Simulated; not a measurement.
# Ge₂ (triplet): the correlation ladder at distance Ge1–Ge2 = 1.887 Å, cc-pVDZ

How much of the correlation energy of Ge₂ (triplet) does each wave-function method recover here?

The runs use an electronic-structure code, Gaussian basis; cc-pVDZ, core rule «outside noble gas», up to 28 orbitals frozen.

The runs, in order: UHF; CCSD(T) on ROHF; CCSD(T) on UHF; BCCD(T) on ROHF; CISD; CCSDT(Q) on ROHF; CCSDT(Q) on UHF; CCSDTQ on ROHF; CCSDTQ on UHF; CASSCF and MRCISD+Q, 4 electrons in 4 orbitals; CASSCF and NEVPT2, 4 electrons in 4 orbitals; CASSCF and MRCISD+Q, 8 electrons in 8 orbitals; CASSCF and NEVPT2, 8 electrons in 8 orbitals; Full CI.

13 further runs of the same task are left out: 2 for a known fault of the program, 11 that didn't finish.

### 1 The geometry

The geometry derives from a PBE0/def2-TZVP stationary point (not a proven minimum). One bond is set to the value named and the two fragments are kept rigid. No spin-orbit coupling is included. The filled d shell of Ge may be among the frozen orbitals whatever the setting's name suggests; the logs give the count.

2 atoms, charge 0, spin multiplicity 3.

Atoms are counted from 1 here; the program's logs count them from 0.

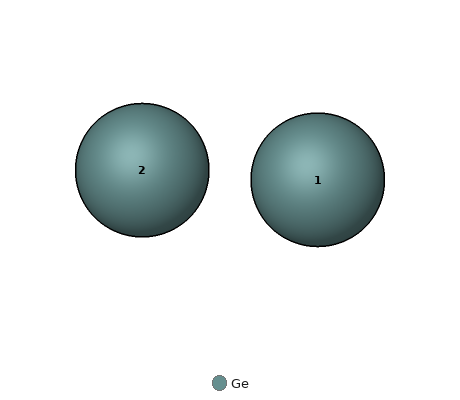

The structure; germanium teal; atoms are numbered from 1 in the order of the file.

In the tables R marks a restricted open-shell determinant and U an unrestricted one; 'pair' is the active space of 4 electrons in 4 orbitals; 'valence' is the active space of 8 electrons in 8 orbitals; energies count from the table's Hartree-Fock row.

### 2 UHF

in.yaml reads:

```yaml
crystal:
  periodic: [false, false, false]
  atoms:
    - {symbol: Ge, position_ang: [0.000000, 0.000000, 0.000000]}
    - {symbol: Ge, position_ang: [0.000000, 0.000000, 1.887000]}
basis:
  gaussian: {orbitals: cc-pVDZ}
magnetization: {spin_polarized: true, initial_magnetization: 2}
hamiltonian: {xc: hf}
output: {orbitals: {seedname: orbitals}}
```

The run is started by

```console
$ dft run in.yaml --threads 1 --pin off --events-out ev --progress --plain --max-ram 3968MiB --backend cpu
```

Log:

```text
Functional definition: HF
  name "HF"
  cite "Fock, Z. Phys. 61, 126 (1930) doi:10.1007/BF01340294"
  parent pbe
  exchange = exact_x
  correlation = 0
663 factors; integrals over basis functions are off by at most 1.1e-3 eV
mean field evaluation 1: about -112941.6881 eV, gradient 4.6e0 eV
mean field evaluation 2: about -112941.6965 eV, gradient 4.6e0 eV
mean field evaluation 4: about -112941.9784 eV, gradient 2.8e-1 eV
mean field evaluation 8: about -112941.9806 eV, gradient 2.6e-5 eV
mean field evaluation 16: about -112941.8236 eV, gradient 1.3e0 eV
mean field evaluation 32: about -112941.7142 eV, gradient 5.4e-1 eV
mean field evaluation 64: about -112941.5275 eV, gradient 1.1e-4 eV
mean field -112941.98060411 eV, -4150.5412323770 hartree, gradient 3.0e-6 eV, S^2 2.015620; 2 other end points of the search recorded, 0 dependent functions left out
reference -112941.98060411 eV, -4150.5412323770 hartree; 33, 31 occupied and 21, 23 virtual orbitals, 663 factors
Total energy: -112941.98060411 eV, -4150.5412323770 hartree
```

Run time: 2.8 s. Hardware: 1 thread of AMD EPYC 7R13, shared host.

From the report: ⟨S²⟩ of the determinant 2.016 (pure triplet: 2.00).

### 3 CCSD(T) on ROHF

in.yaml reads:

```yaml
crystal:
  periodic: [false, false, false]
  atoms:
    - {symbol: Ge, position_ang: [0.000000, 0.000000, 0.000000]}
    - {symbol: Ge, position_ang: [0.000000, 0.000000, 1.887000]}
basis:
  gaussian: {orbitals: cc-pVDZ}
magnetization: {spin_polarized: false, initial_magnetization: 2}
correlation: {method: ccsd_t, electrons: outside_noble_gas}
```

Same command.

Log, shortened:

```text
Functional definition: HF
  name "HF"
  cite "Fock, Z. Phys. 61, 126 (1930) doi:10.1007/BF01340294"
  parent pbe
[...]
663 factors; integrals over basis functions are off by at most 1.1e-3 eV
[...]
mean field -112941.84758000 eV, -4150.5363438310 hartree, gradient 7.2e-7 eV, S^2 2.000000; 12 other end points of the search recorded, 0 dependent functions left out
[...]
determinant -112941.84758000 eV, -4150.5363438310 hartree, with singles and doubles -112946.01534058 eV, -4150.6895062076 hartree
determinant -112941.44391956 eV, -4150.5215095835 hartree, with singles and doubles -112945.17672739 eV, -4150.6586877412 hartree
determinant -112939.19452270 eV, -4150.4388457737 hartree, with singles and doubles -112943.39599789 eV, -4150.5932471389 hartree
28 core orbitals not correlated: weight in the atoms' cores, before any rotation towards them, 0.997 or more for the frozen orbitals, at most 0.003 for the correlated occupied ones
reference -112941.84758000 eV, -4150.5363438310 hartree; 5, 3 occupied and 21, 23 virtual orbitals, 663 factors
second order -3.53879701 eV of doubles, -0.07470248 eV of singles
cycle   1  -4.16776818 eV  change   -7.6e-6 eV  update   2.0e-4
[...]
cycle   6  -4.16775555 eV  change   -1.0e-6 eV  update   3.4e-7
perturbative correction -0.20520667 eV, -0.0075412062 hartree
Total energy: -112946.22054222 eV, -4150.6970472285 hartree
```

Wall time 9 s (1 thread of AMD EPYC 7R13, shared host).

From the report: correlation -4.3730 eV; T1 0.019; largest double amplitude 0.10.

### 4 CCSD(T) on UHF

in.yaml: that of step 3 with these lines changed.

```diff
@@ -7,3 +7,3 @@
   gaussian: {orbitals: cc-pVDZ}
-magnetization: {spin_polarized: false, initial_magnetization: 2}
+magnetization: {spin_polarized: true, initial_magnetization: 2}
 correlation: {method: ccsd_t, electrons: outside_noble_gas}
```

Same command.

Log, shortened:

```text
Functional definition: HF
  name "HF"
  cite "Fock, Z. Phys. 61, 126 (1930) doi:10.1007/BF01340294"
  parent pbe
[...]
663 factors; integrals over basis functions are off by at most 1.1e-3 eV
[...]
mean field -112941.98060411 eV, -4150.5412323770 hartree, gradient 2.3e-6 eV, S^2 2.015620; 14 other end points of the search recorded, 0 dependent functions left out
determinant -112941.98060411 eV, -4150.5412323770 hartree, with singles and doubles -112946.03037872 eV, -4150.6900588490 hartree
determinant -112941.52747871 eV, -4150.5245803257 hartree, with singles and doubles -112945.18595174 eV, -4150.6590267297 hartree
determinant -112939.29792024 eV, -4150.4426455633 hartree, with singles and doubles -112943.40693364 eV, -4150.5936490206 hartree
determinant -112939.18704139 eV, -4150.4385708407 hartree, with singles and doubles -112942.60046288 eV, -4150.5640117667 hartree
determinant -112939.10543862 eV, -4150.4355719942 hartree, with singles and doubles -112942.52504904 eV, -4150.5612403592 hartree
determinant -112938.50483643 eV, -4150.4135002708 hartree, with singles and doubles -112942.88755738 eV, -4150.5745622949 hartree
28 core orbitals not correlated: weight in the atoms' cores, before any rotation towards them, 0.997 or more for the frozen orbitals, at most 0.003 for the correlated occupied ones
reference -112941.98060411 eV, -4150.5412323770 hartree; 5, 3 occupied and 21, 23 virtual orbitals, 663 factors
second order -3.43316255 eV of doubles, -0.00000000 eV of singles
cycle   1  -4.04975955 eV  change    1.5e-5 eV  update   2.1e-4
[...]
cycle   6  -4.04974488 eV  change   -1.2e-6 eV  update   3.8e-7
perturbative correction -0.19876920 eV, -0.0073046334 hartree
Total energy: -112946.22911820 eV, -4150.6973623899 hartree
```

Wall time 9 s (1 thread of AMD EPYC 7R13, shared host).

From the report: ⟨S²⟩ of the determinant 2.016 (pure triplet: 2.00); correlation -4.2485 eV; T1 0.016; largest double amplitude 0.10.

### 5 BCCD(T) on ROHF

in.yaml reads:

```yaml
crystal:
  periodic: [false, false, false]
  atoms:
    - {symbol: Ge, position_ang: [0.000000, 0.000000, 0.000000]}
    - {symbol: Ge, position_ang: [0.000000, 0.000000, 1.887000]}
basis:
  gaussian: {orbitals: cc-pVDZ}
magnetization: {spin_polarized: false, initial_magnetization: 2}
correlation: {method: bccd_t, electrons: outside_noble_gas}
```

Same command.

Log, shortened:

```text
Functional definition: HF
  name "HF"
  cite "Fock, Z. Phys. 61, 126 (1930) doi:10.1007/BF01340294"
  parent pbe
[...]
663 factors; integrals over basis functions are off by at most 1.1e-3 eV
[...]
mean field -112941.84758000 eV, -4150.5363438310 hartree, gradient 7.2e-7 eV, S^2 2.000000; 12 other end points of the search recorded, 0 dependent functions left out
[...]
determinant -112941.84758000 eV, -4150.5363438310 hartree, with singles and doubles -112946.01534058 eV, -4150.6895062076 hartree
determinant -112941.44391956 eV, -4150.5215095835 hartree, with singles and doubles -112945.17672739 eV, -4150.6586877412 hartree
determinant -112939.19452270 eV, -4150.4388457737 hartree, with singles and doubles -112943.39599789 eV, -4150.5932471389 hartree
28 core orbitals not correlated: weight in the atoms' cores, before any rotation towards them, 0.997 or more for the frozen orbitals, at most 0.003 for the correlated occupied ones
reference -112941.84758000 eV, -4150.5363438310 hartree; 5, 3 occupied and 21, 23 virtual orbitals, 663 factors
second order -3.53879701 eV of doubles, -0.07470248 eV of singles
cycle   1  -4.16348893 eV  change    4.3e-3 eV  update   2.7e-3
[...]
cycle   6  -4.16314154 eV  change   -5.0e-6 eV  update   9.8e-6
perturbative correction -0.20954890 eV, -0.0077007802 hartree
Total energy: -112946.22027044 eV, -4150.6970372410 hartree
```

It took 9 s on 1 thread of AMD EPYC 7R13, shared host.

From the report: correlation -4.3727 eV; largest double amplitude 0.10.

### 6 CISD

in.yaml: that of step 5 with these lines changed.

```diff
@@ -8,2 +8,2 @@
 magnetization: {spin_polarized: false, initial_magnetization: 2}
-correlation: {method: bccd_t, electrons: outside_noble_gas}
+correlation: {active_space: {ras: {orbitals: [3, 2, 21], electrons: 8, max_holes: 2, max_particles: 2}, fixed_orbitals: true}}
```

Launched as before.

Log:

```text
Functional definition: HF
  name "HF"
  cite "Fock, Z. Phys. 61, 126 (1930) doi:10.1007/BF01340294"
  parent pbe
  exchange = exact_x
  correlation = 0
663 factors; integrals over basis functions are off by at most 1.1e-3 eV
mean field evaluation 1: about -112941.6664 eV, gradient 4.7e0 eV
mean field evaluation 2: about -112941.6742 eV, gradient 4.7e0 eV
mean field evaluation 4: about -112941.8466 eV, gradient 4.4e-1 eV
mean field evaluation 8: about -112941.8476 eV, gradient 2.0e-6 eV
mean field evaluation 16: about -112941.8476 eV, gradient 4.8e-4 eV
mean field evaluation 32: about -112941.8405 eV, gradient 1.9e-1 eV
mean field evaluation 64: about -112941.4439 eV, gradient 2.6e-1 eV
mean field -112941.84758000 eV, -4150.5363438310 hartree, gradient 7.2e-7 eV, S^2 2.000000; 11 other end points of the search recorded, 0 dependent functions left out
reference -112941.84758000 eV, -4150.5363438310 hartree; 33, 31 occupied and 21, 23 virtual orbitals, 663 factors
state -112945.78703228 eV, -4150.6811160322 hartree
Total energy: -112945.78703228 eV, -4150.6811160322 hartree
```

Run time: 4.8 s. Hardware: 1 thread of AMD EPYC 7R13, shared host.

From the report: 4,796 determinants.

### 7 CCSDT(Q) on ROHF

in.yaml: that of step 6 with these lines changed.

```diff
@@ -8,2 +8,2 @@
 magnetization: {spin_polarized: false, initial_magnetization: 2}
-correlation: {active_space: {ras: {orbitals: [3, 2, 21], electrons: 8, max_holes: 2, max_particles: 2}, fixed_orbitals: true}}
+correlation: {method: ccsdt_q, electrons: outside_noble_gas}
```

Same command.

Log, shortened:

```text
Functional definition: HF
  name "HF"
  cite "Fock, Z. Phys. 61, 126 (1930) doi:10.1007/BF01340294"
  parent pbe
[...]
1067 factors; integrals over basis functions are off by at most 1.2e-7 eV
[...]
mean field -112941.84764733 eV, -4150.5363463054 hartree, gradient 8.9e-6 eV, S^2 2.000000; 13 other end points of the search recorded, 0 dependent functions left out
[...]
determinant -112941.84764733 eV, -4150.5363463054 hartree, with singles and doubles -112946.01540699 eV, -4150.6895086479 hartree
determinant -112941.44398269 eV, -4150.5215119036 hartree, with singles and doubles -112945.17679158 eV, -4150.6586901000 hartree
determinant -112939.19459629 eV, -4150.4388484779 hartree, with singles and doubles -112943.39601523 eV, -4150.5932477762 hartree
28 core orbitals not correlated: weight in the atoms' cores, before any rotation towards them, 0.997 or more for the frozen orbitals, at most 0.003 for the correlated occupied ones
reference -112941.84764733 eV, -4150.5363463054 hartree; 5, 3 occupied and 21, 23 virtual orbitals, 1067 factors
second order -3.53879812 eV of doubles, -0.07470262 eV of singles
cycle   1  -3.97857448 eV  change   -3.6e-1 eV  update   8.2e-2
[...]
cycle  15  -4.40174902 eV  change    5.4e-7 eV  update   3.0e-7
perturbative correction -0.01649056 eV, -0.0006060168 hartree
Total energy: -112946.26588690 eV, -4150.6987136150 hartree
```

It took 15 s on 1 thread of AMD EPYC 7R13, shared host.

From the report: correlation -4.4182 eV; T1 0.019; largest double amplitude 0.11.

### 8 CCSDT(Q) on UHF

in.yaml: that of step 7 with these lines changed.

```diff
@@ -7,3 +7,3 @@
   gaussian: {orbitals: cc-pVDZ}
-magnetization: {spin_polarized: false, initial_magnetization: 2}
+magnetization: {spin_polarized: true, initial_magnetization: 2}
 correlation: {method: ccsdt_q, electrons: outside_noble_gas}
```

Same command.

Log, shortened:

```text
Functional definition: HF
  name "HF"
  cite "Fock, Z. Phys. 61, 126 (1930) doi:10.1007/BF01340294"
  parent pbe
[...]
1067 factors; integrals over basis functions are off by at most 1.2e-7 eV
[...]
mean field -112941.98067182 eV, -4150.5412348653 hartree, gradient 7.9e-6 eV, S^2 2.015620; 15 other end points of the search recorded, 0 dependent functions left out
determinant -112941.98067182 eV, -4150.5412348653 hartree, with singles and doubles -112946.03044497 eV, -4150.6900612836 hartree
determinant -112941.52754210 eV, -4150.5245826554 hartree, with singles and doubles -112945.18601600 eV, -4150.6590290911 hartree
determinant -112939.29799402 eV, -4150.4426482745 hartree, with singles and doubles -112943.40698054 eV, -4150.5936507438 hartree
determinant -112939.18710865 eV, -4150.4385733124 hartree, with singles and doubles -112942.60052151 eV, -4150.5640139211 hartree
determinant -112939.10550996 eV, -4150.4355746159 hartree, with singles and doubles -112942.52507004 eV, -4150.5612411309 hartree
determinant -112938.50490579 eV, -4150.4135028196 hartree, with singles and doubles -112942.88762047 eV, -4150.5745646135 hartree
28 core orbitals not correlated: weight in the atoms' cores, before any rotation towards them, 0.997 or more for the frozen orbitals, at most 0.003 for the correlated occupied ones
reference -112941.98067182 eV, -4150.5412348653 hartree; 5, 3 occupied and 21, 23 virtual orbitals, 1067 factors
second order -3.43316342 eV of doubles, -0.00000000 eV of singles
cycle   1  -3.84535326 eV  change   -4.1e-1 eV  update   8.3e-2
[...]
cycle  15  -4.27821876 eV  change    4.0e-7 eV  update   2.9e-7
perturbative correction -0.01580643 eV, -0.0005808756 hartree
Total energy: -112946.27469702 eV, -4150.6990373806 hartree
```

Run time: 18 s. Hardware: 1 thread of AMD EPYC 7R13, shared host; peak memory 0.25 GiB.

From the report: ⟨S²⟩ of the determinant 2.016 (pure triplet: 2.00); correlation -4.2940 eV; T1 0.016; largest double amplitude 0.11.

### 9 CCSDTQ on ROHF

in.yaml reads:

```yaml
crystal:
  periodic: [false, false, false]
  atoms:
    - {symbol: Ge, position_ang: [0.000000, 0.000000, 0.000000]}
    - {symbol: Ge, position_ang: [0.000000, 0.000000, 1.887000]}
basis:
  gaussian: {orbitals: cc-pVDZ}
magnetization: {spin_polarized: false, initial_magnetization: 2}
correlation: {method: ccsdtq, electrons: outside_noble_gas}
```

The run is started by

```console
$ dft run in.yaml --threads 2 --pin off --events-out ev --progress --plain --max-ram 23808MiB --backend cuda --devices 0, --max-vram 18GiB
```

Log, shortened:

```text
Functional definition: HF
  name "HF"
  cite "Fock, Z. Phys. 61, 126 (1930) doi:10.1007/BF01340294"
  parent pbe
[...]
1067 factors; integrals over basis functions are off by at most 1.2e-7 eV
[...]
mean field -112941.84764733 eV, -4150.5363463054 hartree, gradient 8.9e-6 eV, S^2 2.000000; 13 other end points of the search recorded, 0 dependent functions left out
[...]
determinant -112941.84764733 eV, -4150.5363463054 hartree, with singles and doubles -112946.01540532 eV, -4150.6895085867 hartree
determinant -112941.44398269 eV, -4150.5215119036 hartree, with singles and doubles -112945.17679021 eV, -4150.6586900499 hartree
determinant -112939.19459629 eV, -4150.4388484779 hartree, with singles and doubles -112943.39601405 eV, -4150.5932477331 hartree
28 core orbitals not correlated: weight in the atoms' cores, before any rotation towards them, 0.997 or more for the frozen orbitals, at most 0.003 for the correlated occupied ones
reference -112941.84764733 eV, -4150.5363463054 hartree; 5, 3 occupied and 21, 23 virtual orbitals, 1067 factors
second order -3.53879812 eV of doubles, -0.07470262 eV of singles
cycle   1  -3.97857582 eV  change   -3.6e-1 eV  update   8.3e-2
[...]
cycle  17  -4.41934949 eV  change   -3.4e-8 eV  update   3.6e-7
Total energy: -112946.26699682 eV, -4150.6987544035 hartree
```

It took 10 s on 1 × H100 (card shared with other runs) with 2 threads of AMD EPYC 7R13, shared host; peak host memory 0.86 GiB.

From the report: correlation -4.4193 eV; T1 0.019; largest double amplitude 0.11.

### 10 CCSDTQ on UHF

in.yaml: that of step 9 with these lines changed.

```diff
@@ -7,3 +7,3 @@
   gaussian: {orbitals: cc-pVDZ}
-magnetization: {spin_polarized: false, initial_magnetization: 2}
+magnetization: {spin_polarized: true, initial_magnetization: 2}
 correlation: {method: ccsdtq, electrons: outside_noble_gas}
```

The command is unchanged.

Log, shortened:

```text
Functional definition: HF
  name "HF"
  cite "Fock, Z. Phys. 61, 126 (1930) doi:10.1007/BF01340294"
  parent pbe
[...]
1067 factors; integrals over basis functions are off by at most 1.2e-7 eV
[...]
mean field -112941.98067182 eV, -4150.5412348653 hartree, gradient 7.9e-6 eV, S^2 2.015620; 15 other end points of the search recorded, 0 dependent functions left out
determinant -112941.98067182 eV, -4150.5412348653 hartree, with singles and doubles -112946.03044381 eV, -4150.6900612411 hartree
determinant -112941.52754210 eV, -4150.5245826554 hartree, with singles and doubles -112945.18601460 eV, -4150.6590290398 hartree
determinant -112939.29799402 eV, -4150.4426482745 hartree, with singles and doubles -112943.40698217 eV, -4150.5936508038 hartree
determinant -112939.18710865 eV, -4150.4385733124 hartree, with singles and doubles -112942.60051941 eV, -4150.5640138442 hartree
determinant -112939.10550996 eV, -4150.4355746159 hartree, with singles and doubles -112942.52506611 eV, -4150.5612409864 hartree
determinant -112938.50490579 eV, -4150.4135028196 hartree, with singles and doubles -112942.88761819 eV, -4150.5745645298 hartree
28 core orbitals not correlated: weight in the atoms' cores, before any rotation towards them, 0.997 or more for the frozen orbitals, at most 0.003 for the correlated occupied ones
reference -112941.98067182 eV, -4150.5412348653 hartree; 5, 3 occupied and 21, 23 virtual orbitals, 1067 factors
second order -3.43316342 eV of doubles, -0.00000000 eV of singles
cycle   1  -3.84535458 eV  change   -4.1e-1 eV  update   8.4e-2
[...]
cycle  17  -4.29495613 eV  change    1.1e-7 eV  update   4.1e-7
Total energy: -112946.27562795 eV, -4150.6990715919 hartree
```

Run time: 11 s. Hardware: 1 × H100 (card shared with other runs) with 2 threads of AMD EPYC 7R13, shared host; peak host memory 0.86 GiB.

From the report: ⟨S²⟩ of the determinant 2.016 (pure triplet: 2.00); correlation -4.2950 eV; T1 0.016; largest double amplitude 0.11.

### 11 CASSCF and MRCISD+Q, 4 electrons in 4 orbitals

in.yaml reads:

```yaml
crystal:
  periodic: [false, false, false]
  atoms:
    - {symbol: Ge, position_ang: [0.000000, 0.000000, 0.000000]}
    - {symbol: Ge, position_ang: [0.000000, 0.000000, 1.887000]}
basis:
  gaussian: {orbitals: cc-pVDZ}
magnetization: {spin_polarized: false, initial_magnetization: 2}
correlation: {method: fic_mrcisd_q, electrons: outside_noble_gas, active_space: {window: {electrons: 4, orbitals: 4}}}
```

The run is started by

```console
$ dft run in.yaml --threads 1 --pin off --events-out ev --progress --plain --max-ram 3968MiB --backend cpu
```

Log, shortened:

```text
Functional definition: HF
  name "HF"
  cite "Fock, Z. Phys. 61, 126 (1930) doi:10.1007/BF01340294"
  parent pbe
[...]
663 factors; integrals over basis functions are off by at most 1.1e-3 eV
[...]
mean field -112941.84758000 eV, -4150.5363438310 hartree, gradient 7.2e-7 eV, S^2 2.000000; 11 other end points of the search recorded, 0 dependent functions left out
reference -112941.84758000 eV, -4150.5363438310 hartree; 33, 31 occupied and 21, 23 virtual orbitals, 663 factors
state -112942.29024700 eV, -4150.5526115435 hartree
contracted CI cycle   1: correlation 0.00000000 eV, 0.0000000000 hartree, residual 1.17e1 eV
contracted CI cycle   2: correlation -3.38355063 eV, -0.1243431921 hartree, residual 2.25e0 eV
contracted CI cycle   3: correlation -3.52148541 eV, -0.1294122020 hartree, residual 5.38e-1 eV
contracted CI cycle   4: correlation -3.53037088 eV, -0.1297387368 hartree, residual 1.50e-1 eV
[...]
contracted CI cycle   3: correlation -3.57221047 eV, -0.1312763136 hartree, residual 6.40e-1 eV
contracted CI cycle   4: correlation -3.58604793 eV, -0.1317848308 hartree, residual 2.31e-1 eV
contracted CI cycle   5: correlation -3.58784166 eV, -0.1318507490 hartree, residual 8.51e-2 eV
contracted CI cycle   6: correlation -3.58807160 eV, -0.1318591991 hartree, residual 2.95e-2 eV
contracted CI cycle   7: correlation -3.58809669 eV, -0.1318601213 hartree, residual 8.85e-3 eV
contracted CI cycle   8: correlation -3.58809901 eV, -0.1318602066 hartree, residual 2.85e-3 eV
contracted CI cycle   9: correlation -3.58809926 eV, -0.1318602157 hartree, residual 9.19e-4 eV
state -112942.23322987 eV, -4150.5505162026 hartree; corrected -112946.21478400 eV, -4150.6968356179 hartree
state -112942.23322987 eV, -4150.5505162026 hartree; corrected -112946.21478400 eV, -4150.6968356179 hartree
WARN: the results are in doubt because another end's mean lies 0.057 eV lower, and its corrected mean 0.014 eV higher
Total energy: -112946.21478400 eV, -4150.6968356179 hartree
In doubt: another end's mean lies 0.057 eV lower, and its corrected mean 0.014 eV higher
```

Run time: 17 s. Hardware: 1 thread of AMD EPYC 7R13, shared host.

From the report: 16 determinants; active occupations 1.94, 1.01, 1.00, 0.05. The program marks this result as in doubt; its last lines say why.

(Continued in part 2 of 2.)
